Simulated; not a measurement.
# Cuts through the bands of monolayer ZrHCl at fixed energy

A single sheet of ZrHCl, cut from the crystal (space group P3̄m1), with relaxed atoms (a = 3.359 Å in the plane). Each panel shows, at one energy, how strongly the states near the upper side of the sheet fill the zone, whose edge is drawn. Computed with LDA (a plane-wave cutoff of 420 eV and 12 × 12 × 1 k-points). Energies count from the Fermi level.

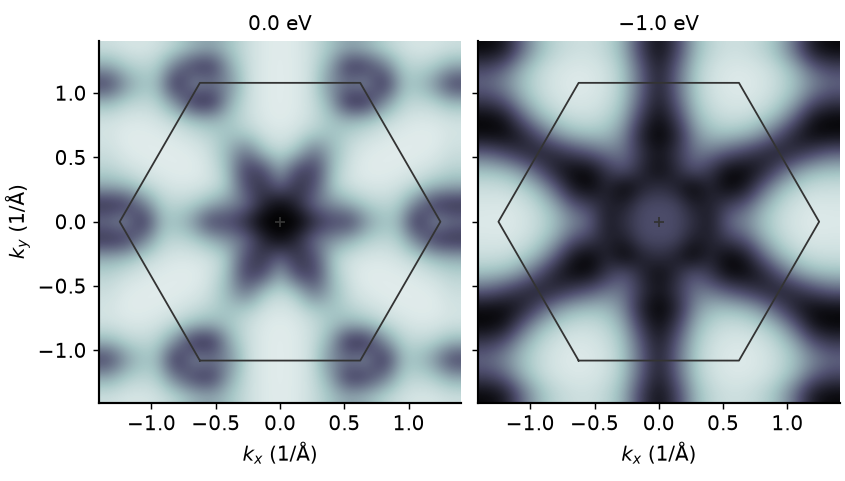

The weight is largest around Γ for 0.0 eV and 0.7 1/Å from Γ for −1.0 eV.

The maps come from a grid 0.13 1/Å apart, with levels 300 meV wide and colours smoothed between the points, so contours are blurred, and faint weight can be the tail of states at nearby energies. Dark means much weight, and each panel has its own colour scale. Whether ZrHCl takes this crystal structure at room conditions isn't tested here. Spin–orbit coupling is left out.

Measured cost of the runs behind these results (LDA, ZrHCl, 6 atoms, k-mesh 12×12×1, cutoff 420 eV), all on 2 threads of Arm Neoverse V2, shared host:

| run | wall time |
| --- | --- |
| SCF, states at listed k-points, fields at the nuclei and DOS | 10 s |
| SCF and states at listed k-points | 17 s |
